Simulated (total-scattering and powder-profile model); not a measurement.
# CaMn₂O₄: one structure, two pair distribution functions

CaMn₂O₄ in the triclinic space group P1̄, with a = 3.285 Å, b = 4.993 Å, c = 5.861 Å, α = 68.0°, β = 80.5° and γ = 82.2° (computed by DFT). Both functions were computed from this structure, cut at Q = 25 Å⁻¹.

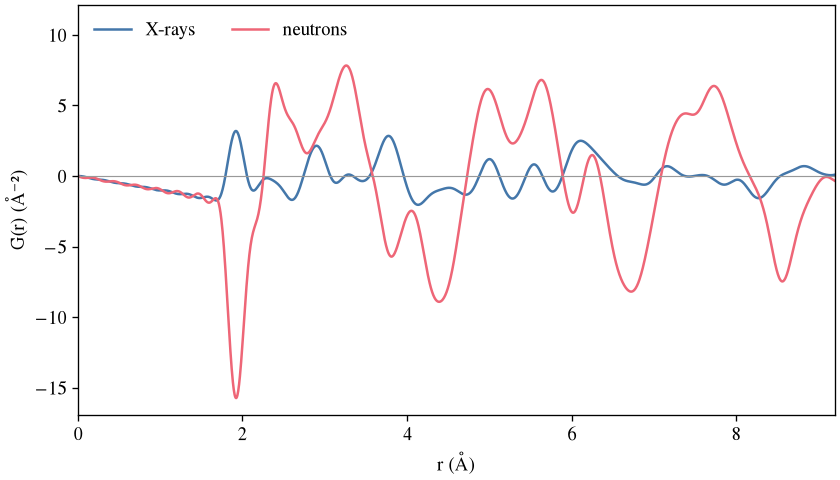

Every pair of atoms contributes at the same distance to both curves, but not with the same weight, since it counts by the product of what both atoms scatter. Ca–Mn pairs, nearest at 2.99 Å, have a weight of 2.35 with X-rays and −2.05 with neutrons (1 would be a pair of average scatterers). With a negative weight such pairs lower the curve where they lie. X-rays weigh atoms by their electrons (Mn 25, Ca 20 and O 8), neutrons by nuclear scattering lengths (Mn −3.7 fm, Ca 4.7 fm and O 5.8 fm). The structure is taken as given: this run doesn't tell whether it is the form that the compound takes at room conditions.
